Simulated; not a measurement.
**CH4Mg2: single-point calculation**

The run: single-point calculation of CH4Mg2. Method and program: RHF-CCSD(T), frozen core/def2-TZVPP.

The geometry is a minimum found at another level. The geometry comes from this level: PBE0-D4/def2-TZVP.

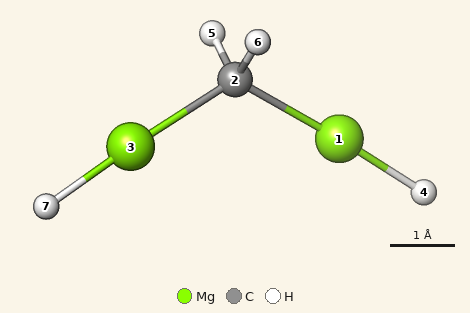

Fig. 1: The input geometry (ball-and-stick view, seen at a tilt; atoms are numbered from 1 in the order of the input). Sticks mark near contacts. Bond lengths as drawn: C–H 1.10 Å, C–Mg 2.06 Å and H–Mg 1.71 Å.

Input file:
```yaml
crystal:
  periodic: [false, false, false]
  atoms:
    - {symbol: Mg, position_ang: [-1.725631, 0.188274, -0.602541]}
    - {symbol: C, position_ang: [0.015784, 0.430430, 0.470837]}
    - {symbol: Mg, position_ang: [1.707794, -0.674365, 0.070996]}
    - {symbol: H, position_ang: [-3.137070, -0.068470, -1.537712]}
    - {symbol: H, position_ang: [-0.234321, 0.261927, 1.530644]}
    - {symbol: H, position_ang: [0.299192, 1.491986, 0.387214]}
    - {symbol: H, position_ang: [3.074252, -1.629791, -0.319449]}
basis:
  gaussian: {orbitals: def2-TZVPP}
correlation: {method: ccsd_t}
```

Launch command:
```bash
dft run in.yaml --threads 2 --pin off --events-out ev --progress --plain --max-ram 4352MiB
```

What the program printed:
```
Functional definition: HF
  name "HF"
  cite "Fock, Z. Phys. 61, 126 (1930) doi:10.1007/BF01340294"
  parent pbe
  exchange = exact_x
  correlation = 0
1038 factors; integrals over basis functions are off by at most 1.3e-3 eV
mean field evaluation 1: about -11952.1728 eV, gradient 3.5e1 eV
mean field evaluation 2: about -11952.2322 eV, gradient 3.5e1 eV
mean field evaluation 4: about -11955.7628 eV, gradient 2.9e0 eV
mean field evaluation 8: about -11955.8134 eV, gradient 8.6e-2 eV
mean field evaluation 16: about -11954.4350 eV, gradient 2.1e1 eV
mean field -11955.81351223 eV, -439.3680426331 hartree, gradient 1.8e-6 eV, S^2 0.000000; 0 other end points of the search recorded, 0 dependent functions left out
3 core orbitals not correlated: weight in the atoms' cores, before any rotation towards them, 1.000 or more for the frozen orbitals, at most 0.000 for the correlated occupied ones
reference -11955.81351223 eV, -439.3680426331 hartree; 14, 14 occupied and 134, 134 virtual orbitals, 1038 factors
second order -16.27640009 eV of doubles, -0.00000000 eV of singles
cycle   1  -16.90752320 eV  change   -6.3e-1 eV  update   7.4e-2
cycle   2  -17.23563147 eV  change   -3.3e-1 eV  update   2.4e-2
cycle   3  -17.28460950 eV  change   -4.9e-2 eV  update   1.0e-2
cycle   4  -17.27976200 eV  change    4.8e-3 eV  update   3.5e-3
cycle   5  -17.27993060 eV  change   -1.7e-4 eV  update   1.4e-3
cycle   6  -17.28009689 eV  change   -1.7e-4 eV  update   3.5e-4
cycle   7  -17.28001167 eV  change    8.5e-5 eV  update   1.1e-4
cycle   8  -17.27999444 eV  change    1.7e-5 eV  update   4.4e-5
cycle   9  -17.27999189 eV  change    2.6e-6 eV  update   1.5e-5
perturbative correction -0.38910842 eV, -0.0142994705 hartree
Total energy: -11973.48261253 eV, -440.0173700926 hartree
```

Results in brief:

- outcome: converged
- total energy: −11973.4826 eV
- mean-field energy: −11955.8135 eV
- CCSD correlation: −17.2800 eV
- (T) correction: −0.3891 eV
- T1 diagnostic: 0.008
- SCF solution under orbital rotations: stable
- hardware: 2 threads of Arm Neoverse V2, 23 GiB of memory available, shared host
- wall time: 34 s (CPU time 66 s)
- peak memory: 1.2 GiB
